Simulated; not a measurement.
# LiLaW2O8 (P-1): relaxation for a chemical potential

Wanted: LiLaW2O8 (P-1) at rest, in the settings of the defect cells.

Program: an electronic-structure code. Level of theory: plane-wave PAW DFT, PBEsol; relaxation of a reference phase for chemical potentials; PAW set soft_1. Results are calculated unless marked as measured.

## Step 1: The structure

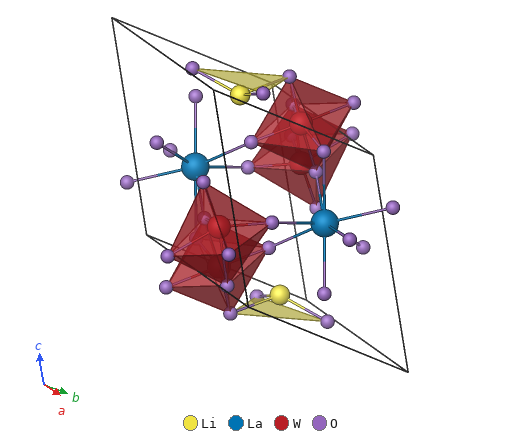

The starting structure, seen slightly off an axis (lithium yellow, lanthanum blue, tungsten red, oxygen purple). Some periodic images of atoms are drawn too.

## Step 2: Reference phase

Cell and atoms are relaxed together, until forces and stress fall under their thresholds.

Input file pbesol/input.yaml:

```yaml
crystal:
  lattice:
    - [7.274507, 0.0, 0.0]
    - [-0.172977, 7.495588, 0.0]
    - [-3.301889, -3.145698, 6.112667]
  atoms:
    - { symbol: Li, position: [0.250305, 0.676858, 0.009966] }
    - { symbol: Li, position: [0.749695, 0.323142, 0.990034] }
    - { symbol: La, position: [0.185105, 0.287228, 0.461513] }
    - { symbol: La, position: [0.814895, 0.712772, 0.538487] }
    - { symbol: W, position: [0.261922, 0.292454, 0.028763] }
    - { symbol: W, position: [0.738078, 0.707546, 0.971237] }
    - { symbol: W, position: [0.645663, 0.102764, 0.282535] }
    - { symbol: W, position: [0.354337, 0.897236, 0.717465] }
    - { symbol: O, position: [0.184656, 0.365449, 0.809417] }
    - { symbol: O, position: [0.815344, 0.634551, 0.190583] }
    - { symbol: O, position: [0.445166, 0.534785, 0.248668] }
    - { symbol: O, position: [0.554834, 0.465215, 0.751332] }
    - { symbol: O, position: [0.860833, 0.009438, 0.198171] }
    - { symbol: O, position: [0.139167, 0.990562, 0.801829] }
    - { symbol: O, position: [0.705184, 0.011112, 0.480803] }
    - { symbol: O, position: [0.294816, 0.988888, 0.519197] }
    - { symbol: O, position: [0.179996, 0.642643, 0.563576] }
    - { symbol: O, position: [0.820004, 0.357357, 0.436424] }
    - { symbol: O, position: [0.481243, 0.827641, 0.009419] }
    - { symbol: O, position: [0.518757, 0.172359, 0.990581] }
    - { symbol: O, position: [0.042586, 0.302685, 0.088544] }
    - { symbol: O, position: [0.957414, 0.697315, 0.911456] }
    - { symbol: O, position: [0.384807, 0.170585, 0.255909] }
    - { symbol: O, position: [0.615193, 0.829415, 0.744091] }
basis:
  ecutwfc: 420
  xc_grid: 2
hamiltonian:
  xc: pbesol
  pseudopotentials: { kind: paw, paw: { folder: soft_1 }, xc_functional: pbe }
kpoints:
  mp_grid: { grid: [4, 4, 5] }
scf:
  occupations: { method: fermi_dirac, width: 0.01 }
  max_iter: 150
output:
  forces: true
  stress: true
relax:
  f_tol: 0.01
  max_steps: 60
  cell: {}
checkpoint:
  write: "../pbesol.run"
  compress: false
  write_wavefunctions: false
  write_every: 100000
```

On the command line:

```
dft run input.yaml --threads 8 --pin off --max-ram 15073MiB --backend cpu --events-out ev --progress --plain --runs-dir out
```

Numbers of over 12 decimals in the logs are rounded to 6 here.

What it wrote:

```text
[... repeated set-up lines and file paths are left out, and long positions are rounded to six places ...]
Engine: dft, aarch64-unknown-linux-gnu
Pseudopotentials: kind: paw
Pseudopotential: Li, paw, valence charge 3, recommended cutoff 420 eV (normal), soft_1/Li.paw
Pseudopotential: La, paw, valence charge 11, recommended cutoff 420 eV (normal), soft_1/La.paw
Pseudopotential: W, paw, valence charge 14, recommended cutoff 420 eV (normal), soft_1/W.paw
Pseudopotential: O, paw, valence charge 6, recommended cutoff 420 eV (normal), soft_1/O.paw
Functional definition: PBEsol
  exchange = pbesol_x
  correlation = pbesol_c
Crystal: 24 atoms, lattice volume = 333.304 Å³
Basis set: ecut = 420 eV, 6511 PW (Γ), exchange–correlation on 100×108×108 points (8 copies of the dense FFT grid, shifted against one another)
Bands: 114, of which v1, the nominal top of the filled ones, is band 90 counted from 1 (89 counted from 0)
Symmetry: 2 space group operations
Space group: P-1 (ITA 2), of the structure as read, at distance tolerance 6.9e-5 Å
k-points: 42 of 80
Non-local potential: Li, projectors of the file, l = 0: 3, l = 1: 2, l = 2: 1
Non-local potential: La, projectors of the file, l = 0: 3, l = 1: 2, l = 2: 2, l = 3: 3
Non-local potential: W, projectors of the file, l = 0: 3, l = 1: 2, l = 2: 2, l = 3: 1
Non-local potential: O, projectors of the file, l = 0: 2, l = 1: 2, l = 2: 1
PAW form: soft (Blöchl's): semilocal exchange-correlation on the pseudo side does not see the compensation charge
PAW frozen core: La, regenerated for the run's functional, and the local potential with it (the file was generated under x = pbe(κ = 0.804, μ = 0.219515), c = pbe(β = 0.066725))
PAW frozen core: W, regenerated for the run's functional, and the local potential with it (the file was generated under x = pbe(κ = 0.804, μ = 0.219515), c = pbe(β = 0.066725))
PAW frozen core: O, regenerated for the run's functional, and the local potential with it (the file was generated under x = pbe(κ = 0.804, μ = 0.219515), c = pbe(β = 0.066725))
PAW one-centre angular grid: Li, 110 points (default); XC on 64 Gauss nodes
PAW one-centre angular grid: La, 590 points (default); XC on 64 Gauss nodes
PAW one-centre angular grid: W, 590 points (default); XC on 64 Gauss nodes
PAW one-centre angular grid: O, 110 points (default); XC on 64 Gauss nodes
Initial density: superposition of atomic densities (chi_scale 0.1, normalization cell, long waves kept (reshape's long-wave potential 0.08 eV rms))
Initial wavefunctions: pseudopotential atomic-orbital guess
Functional: x = pbesol(κ = 0.804, μ = 0.123457), c = pbesol(β = 0.046)
SCF iter   1: F=—  HF=-62765.920995 eV  |F-HF|=—  |Δ(HF+E_count)|=         —  Δρ=9.23e-2  dr2=6.58e1  ethr=3.10e-3  ⟨swp⟩=6.0  Hψ=16942  notcnv=0  defer=13
preconditioner: auto → Resta (q_TF=auto, 2.462 Å⁻¹)  ε∞=7.4  [insulator: Δε(μ)=1.058 eV  Ē_g=9.523 eV  σ=0.010 eV  W_gap=1.00  n_scr=80 (ndim 8)  ℏωp=24.1 eV  f_vac=0.015  D(μ)=0.00/eV (n_scr^D=0)  ε∞_Penn≈7.4]
SCF iter   2: F=—  HF=-62754.424360 eV  |F-HF|=—  |Δ(HF+E_count)|=    1.15e1  Δρ=3.87e-2  dr2=4.15e0  ethr=3.10e-3  ⟨swp⟩=4.0  Hψ=9212  notcnv=0  defer=771
SCF iter   3: F=—  HF=-62753.773069 eV  |F-HF|=—  |Δ(HF+E_count)|=   6.51e-1  Δρ=1.88e-2  dr2=1.55e0  ethr=2.31e-3  ⟨swp⟩=4.6  Hψ=6377  notcnv=0  defer=773
SCF iter   4: F=—  HF=-62753.564213 eV  |F-HF|=—  |Δ(HF+E_count)|=   2.09e-1  Δρ=1.14e-2  dr2=5.54e-1  ethr=8.61e-4  ⟨swp⟩=3.1  Hψ=7825  notcnv=0  defer=770
SCF iter   5: F=—  HF=-62753.493883 eV  |F-HF|=—  |Δ(HF+E_count)|=   7.03e-2  Δρ=3.27e-3  dr2=5.83e-2  ethr=3.08e-4  ⟨swp⟩=3.3  Hψ=6461  notcnv=0  defer=769
SCF iter   6: F=—  HF=-62753.507944 eV  |F-HF|=—  |Δ(HF+E_count)|=   1.41e-2  Δρ=3.12e-3  dr2=3.83e-2  ethr=3.24e-5  ⟨swp⟩=3.4  Hψ=7210  notcnv=0  defer=769
SCF iter   7: F=—  HF=-62753.508604 eV  |F-HF|=—  |Δ(HF+E_count)|=   6.60e-4  Δρ=8.60e-4  dr2=3.34e-3  ethr=2.13e-5  ⟨swp⟩=3.1  Hψ=6348  notcnv=0  defer=769
SCF iter   8: F=—  HF=-62753.510326 eV  |F-HF|=—  |Δ(HF+E_count)|=   1.72e-3  Δρ=5.17e-4  dr2=1.12e-3  ethr=1.85e-6  ⟨swp⟩=2.4  Hψ=6359  notcnv=0  defer=768
SCF iter   9: F=—  HF=-62753.510855 eV  |F-HF|=—  |Δ(HF+E_count)|=   5.28e-4  Δρ=1.79e-4  dr2=1.50e-4  ethr=6.24e-7  ⟨swp⟩=2.0  Hψ=6434  notcnv=0  defer=768
SCF iter  10: F=—  HF=-62753.510940 eV  |F-HF|=—  |Δ(HF+E_count)|=   8.57e-5  Δρ=9.00e-5  dr2=3.28e-5  ethr=8.32e-8  ⟨swp⟩=2.0  Hψ=6482  notcnv=0  defer=768
SCF iter  11: F=—  HF=-62753.510801 eV  |F-HF|=—  |Δ(HF+E_count)|=   1.40e-4  Δρ=9.00e-5  dr2=2.59e-5  ethr=1.82e-8  ⟨swp⟩=2.0  Hψ=7721  notcnv=0  defer=768
SCF iter  12: F=—  HF=-62753.510800 eV  |F-HF|=—  |Δ(HF+E_count)|=   1.00e-6  Δρ=1.54e-5  dr2=1.20e-6  ethr=1.44e-8  ⟨swp⟩=2.0  Hψ=6109  notcnv=0  defer=768
SCF iter  13: F=—  HF=-62753.510801 eV  |F-HF|=—  |Δ(HF+E_count)|=   1.21e-6  Δρ=1.09e-5  dr2=4.11e-7  ethr=6.65e-10  ⟨swp⟩=2.0  Hψ=7006  notcnv=0  defer=768
SCF iter  14: F=—  HF=-62753.510801 eV  |F-HF|=—  |Δ(HF+E_count)|=   8.30e-8  Δρ=6.14e-6  dr2=1.23e-7  ethr=2.28e-10  ⟨swp⟩=2.0  Hψ=6962  notcnv=0  defer=768
SCF iter  15: F=-62753.510801 eV  HF=-62753.510801 eV  |F-HF|=7.42e-9  |Δ(HF+E_count)|=   9.63e-9  Δρ=2.49e-6  dr2=2.31e-8  ethr=5.56e-11  ⟨swp⟩=4.0  Hψ=14120  notcnv=0
[...]
relax step  12: F+E_penalty+E_count = -62754.15250582 eV  Δ(F+E_penalty+E_count) = -8.599e-5 eV  max|allowed force component| = 5.508e-3 eV/Å  Δτ_max = 0.0028 Å  P = +0.006 GPa  Ω = 318.412 Å³  energy of the carried Pulay correction = +3.531e-2 eV  (7 SCF iters, dr2 threshold 8.59e-9 eV, accepted)
relax step  13: F+E_penalty+E_count = -62754.12575422 eV  Δ(F+E_penalty+E_count) = +2.675e-2 eV  max|allowed force component| = 4.910e-3 eV/Å  Δτ_max = 0.0000 Å  P = -0.160 GPa  Ω = 318.412 Å³  stress off target by 2.03e-1 GPa  SCF on the basis re-selected at this cell (its energy is not comparable with the rows above)  (8 SCF iters)
relax step  14: F+E_penalty+E_count = -62754.12781176 eV  Δ(F+E_penalty+E_count) = -2.058e-3 eV  max|allowed force component| = 1.005e-2 eV/Å  Δτ_max = 0.0036 Å  P = +0.088 GPa  Ω = 317.624 Å³  energy of the carried Pulay correction = +1.894e-3 eV  (8 SCF iters, dr2 threshold 1.03e-7 eV, accepted)
relax step  15: F+E_penalty+E_count = -62754.12734827 eV  Δ(F+E_penalty+E_count) = +4.635e-4 eV  max|allowed force component| = 5.556e-3 eV/Å  Δτ_max = 0.0014 Å  P = +0.006 GPa  Ω = 317.867 Å³  energy of the carried Pulay correction = +1.310e-3 eV  (7 SCF iters, dr2 threshold 3.51e-8 eV, accepted)
[...]
relax step  16: F+E_penalty+E_count = -62754.12607726 eV  Δ(F+E_penalty+E_count) = +1.271e-3 eV  max|allowed force component| = 5.571e-3 eV/Å  Δτ_max = 0.0000 Å  P = +0.002 GPa  Ω = 317.867 Å³  stress off target by 7.98e-3 GPa  SCF on the basis re-selected at this cell (its energy is not comparable with the rows above)  (6 SCF iters)
basis re-selected at this cell: Δ(F+E_penalty+E_count) = +1.271e-3 eV, ΔP = -0.004 GPa vs the last step (what re-selecting the basis moved, of the pressure what is left beyond the Pulay correction that the steps carried, after the strain that the cell walked [...]
SCF converged after 6 iterations
Free energy (F): -62754.126077 eV
Harris-Foulkes:  -62754.126077 eV  (|F-HF|=7.28e-11)
Internal energy: -62754.126077 eV  (E = F + TS)
E sigma→0 (E₀):  -62754.126077 eV
Fermi energy:    8.408359 eV
--- Per-component energies (eV) ---
  E_band       = -1493.195504
  E_kinetic    = 4758.087776
  E_local      = -13109.129875  (includes V_loc(G=0)·N_el)
  E_nonlocal   = 891.896966
  E_hartree    = 5085.458652
  E_xc         = -2487.359460
  E_vxc        = -2675.606649  (∫ρ·V_xc dr)
  E_paw        = -47016.722313  (= ΣΔE_a)
  E_vpaw       = -1529.374767  (= ΣTr[D̂ρ^β])
  E_aug_tail   = 0.013405  (compensation charges beyond the density's cutoff)
  E_ewald      = -10878.161338
  E_core_change = 1.790110  (= ΣΔE_core)
  E_smearing   = -0.000000  (= −TS)
  E_closure    = 0.000000  (closes the sum)
  Σ components = -62754.126077   (vs F -62754.126077, Δ=0.00e0)
--- Forces (eV/Å), atoms counted from 1 ---
  atom   1  Li    -0.00026749    -0.00018305     0.00112150
  atom   2  Li     0.00026749     0.00018305    -0.00112150
  atom   3  La     0.00036850     0.00067080     0.00101826
  atom   4  La    -0.00036850    -0.00067080    -0.00101826
  atom   5  W      0.00267613     0.00199656    -0.00124884
  atom   6  W     -0.00267613    -0.00199656     0.00124884
  atom   7  W      0.00000546    -0.00557121     0.00158661
  atom   8  W     -0.00000546     0.00557121    -0.00158661
  atom   9  O      0.00078618    -0.00020392    -0.00066965
  atom  10  O     -0.00078618     0.00020392     0.00066965
  atom  11  O     -0.00011092     0.00088685     0.00055601
  atom  12  O      0.00011092    -0.00088685    -0.00055601
  atom  13  O     -0.00020137    -0.00075033    -0.00007171
  atom  14  O      0.00020137     0.00075033     0.00007171
  atom  15  O      0.00033066     0.00199713    -0.00067404
  atom  16  O     -0.00033066    -0.00199713     0.00067404
  atom  17  O     -0.00013990    -0.00314125    -0.00298681
  atom  18  O      0.00013990     0.00314125     0.00298681
  atom  19  O      0.00167875     0.00056422     0.00180800
  atom  20  O     -0.00167875    -0.00056422    -0.00180800
  atom  21  O     -0.00387952     0.00020342     0.00082414
  atom  22  O      0.00387952    -0.00020342    -0.00082414
  atom  23  O     -0.00079832    -0.00087566    -0.00080343
  atom  24  O      0.00079832     0.00087566     0.00080343
  max |Σ_I F_I| component: 0.00e0 eV/Å
--- Stress (GPa, compression-positive) ---
        0.004898      -0.004013       0.000499
       -0.003986       0.002579      -0.000842
        0.000518      -0.000830      -0.002701
  P = ⅓ Tr σ = 0.0016 GPa (0.016 kbar)
--- Relaxed structure (14 steps of the walk, 14 accepted, 2 SCFs on fresh bases) ---
  F+E_penalty+E_count = -62754.12607726 eV   max|allowed force component| = 5.571e-3 eV/Å   (the final SCF, on the basis selected at the relaxed cell)
  cell:  # Å, volume = 317.8670 Å³
    - [7.112556, 0.020556, -0.00952956]
    - [-0.147946, 7.381876, -0.022693]
    - [-3.245276, -3.126203, 6.067809]
  atoms:
    - { symbol: Li, position: [0.253383, 0.668696, -0.003703] }
    - { symbol: Li, position: [0.746617, 0.331304, 1.003703] }
    - { symbol: La, position: [0.182030, 0.286727, 0.457948] }
    - { symbol: La, position: [0.817970, 0.713273, 0.542052] }
    - { symbol: W, position: [0.257790, 0.293424, 0.026940] }
    - { symbol: W, position: [0.742210, 0.706576, 0.973060] }
    - { symbol: W, position: [0.644016, 0.099059, 0.281494] }
    - { symbol: W, position: [0.355984, 0.900941, 0.718506] }
    - { symbol: O, position: [0.181251, 0.364026, 0.809302] }
    - { symbol: O, position: [0.818749, 0.635974, 0.190698] }
    - { symbol: O, position: [0.446327, 0.530793, 0.246761] }
    - { symbol: O, position: [0.553673, 0.469207, 0.753239] }
    - { symbol: O, position: [0.860093, 0.007202, 0.192149] }
    - { symbol: O, position: [0.139907, 0.992798, 0.807851] }
    - { symbol: O, position: [0.707434, 0.008909, 0.477774] }
    - { symbol: O, position: [0.292566, 0.991091, 0.522226] }
    - { symbol: O, position: [0.179866, 0.647734, 0.569972] }
    - { symbol: O, position: [0.820134, 0.352266, 0.430028] }
    - { symbol: O, position: [0.483382, 0.827796, 0.010479] }
    - { symbol: O, position: [0.516618, 0.172204, 0.989521] }
    - { symbol: O, position: [0.040936, 0.305494, 0.090410] }
    - { symbol: O, position: [0.959064, 0.694506, 0.909590] }
    - { symbol: O, position: [0.386077, 0.169793, 0.256027] }
    - { symbol: O, position: [0.613923, 0.830207, 0.743973] }
```

Elapsed: 4.3 min, on 8 threads of Arm Neoverse V1, shared host; peak memory 2.6 GiB.

Relaxation path:

```tsv
step	energy less that of the first step (eV)	largest force component (eV/Å)	pressure (GPa)	volume (Å³)
1	0.0000	1.3931	-9.66	333.30
2	-0.4754	0.4483	3.60	309.23
3	-0.6183	0.1546	-0.21	319.02
4	-0.6296	0.1216	-0.21	318.26
5	-0.6380	0.0946	0.04	317.53
6	-0.6404	0.0711	0.06	317.65
7	-0.6411	0.0448	0.03	317.92
8	-0.6414	0.0258	0.00	318.26
9	-0.6414	0.0402	-0.02	318.39
10	-0.6416	0.0284	0.01	318.39
11	-0.6416	0.0117	-0.01	318.43
12	-0.6417	0.0055	0.01	318.41
13	-0.6150	0.0049	-0.16	318.41
14	-0.6170	0.0100	0.09	317.62
15	-0.6165	0.0056	0.01	317.87
16*	-0.6153	0.0056	0.00	317.87
```

Relaxation steps marked * repeat the geometry before them on a plane-wave basis chosen anew for their cell, so energy and pressure can jump there. The log counts 2 steps on a newly chosen plane-wave basis, not all of them marked here; energy and pressure can jump at such steps.

The run keeps the 2 symmetry operations that it works with, so distortions that break them were not tested.

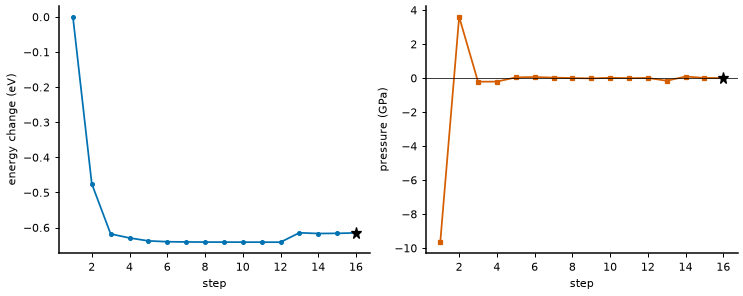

Energy and pressure along the relaxation. Stars mark steps on a basis chosen anew.

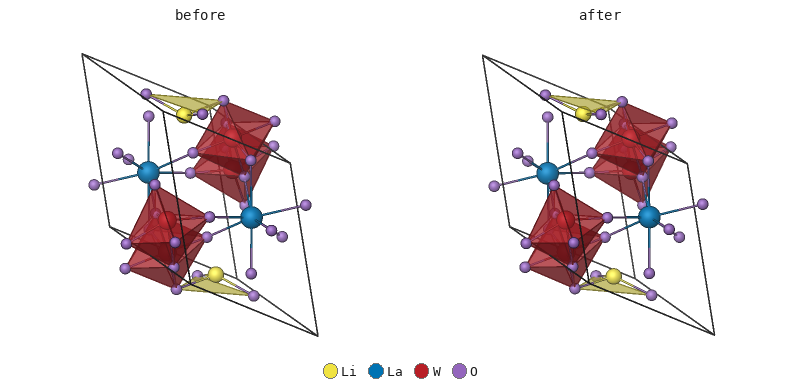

The structure before and after the relaxation, drawn at the same scale.

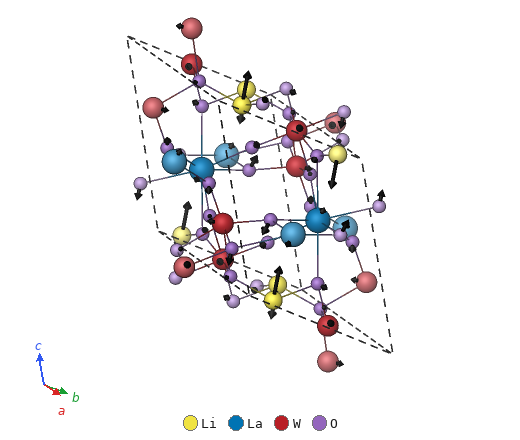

Displacements in the relaxation, exaggerated, measured against the changing cell; the longest in the cell stands for 0.11 Å. Some periodic images of atoms are drawn too.

```tsv
cell as run	before	after	change
a (Å)	7.275	7.113	-2.2 %
b (Å)	7.498	7.383	-1.5 %
c (Å)	7.626	7.558	-0.9 %
α (°)	113.73	114.04	+0.3 %
β (°)	115.66	115.57	-0.1 %
γ (°)	91.32	90.98	-0.4 %
volume (Å³/atom)	13.89	13.24	-4.6 %
```

The atoms that moved most (Å, as changes of fractional coordinates times the final cell):

```tsv
atom	dx	dy	dz	length
Li2	-0.067	0.017	0.083	0.108
Li1	0.067	-0.017	-0.083	0.108
O17	-0.022	0.018	0.039	0.048
O18	0.022	-0.018	-0.039	0.048
O14	-0.015	-0.002	0.036	0.039
O13	0.015	0.002	-0.036	0.039
O16	-0.026	0.007	0.018	0.033
O15	0.026	-0.007	-0.018	0.033
```

The relaxed structure:

```xyz
24
Lattice="7.1126 0.0206 -0.0095 -0.1479 7.3819 -0.0227 -3.2453 -3.1262 6.0678" Properties=species:S:1:pos:R:3 pbc="T T T"
Li    1.7153    4.9530   -0.0401
Li    2.0040   -0.6768    6.0756
La   -0.2339    0.6887    2.7705
La    3.9532    3.5875    3.2651
W     1.7027    2.0871    0.1543
W     2.0166    2.1891    5.8812
W     3.6524   -0.1355    1.6997
W     0.0669    4.4118    4.3359
O    -1.3911    0.1609    4.9007
O     5.1104    4.1154    1.1349
O     2.2952    3.1560    1.4810
O     1.4241    1.1202    4.5546
O     5.4928   -0.5299    1.1576
O    -1.7735    4.8061    4.8780
O     3.4798   -1.4133    2.8921
O     0.2395    5.6895    3.1435
O    -0.6662    3.0033    3.4421
O     4.3856    1.2729    2.5935
O     3.2816    6.0879    0.0402
O     0.4377   -1.8116    5.9954
O    -0.0474    1.9733    0.5413
O     3.7668    2.3029    5.4943
O     1.8900    0.4609    1.5460
O     1.8293    3.8153    4.4896
```

Numbers from this step:

```
energy per atom on the program's zero : -2614.7553 eV
```

The relaxation ends with a largest force component of 0.0056 eV/Å and a pressure of 0.00 GPa.

## Step 3: Outcome

| Item | Value |
| --- | --- |
| formation energy from Li (bcc), La (dhcp), W (bcc) and O (O2 molecule) | -2.592 eV/atom |
| volume per atom, start and end | 13.89 and 13.24 Å³ |
| cell vectors at the end, lengths | 7.113, 7.383, 7.558 Å |

The cell shrank by 4.6 % in volume. First to last step the energy falls by 0.615 eV, across changes of basis; the largest move, 0.11 Å, is that of Li2 and 1 other atom alike. The energy per atom is on the program's own zero and has a meaning only in differences between runs alike.

[Logs are printed without paths, hosts, clocks, repeated set-up lines and the standing remarks that a program may print on its own settings, such as how far it seeks lower states.]

[Elemental Th, Pa, Ac and Ra were run at their measured lattice, without relaxation.]

[Hosts, paths, dates, database ids (printed as entryN), source tags and the programs' standing remarks are cut or masked in the printed files.]
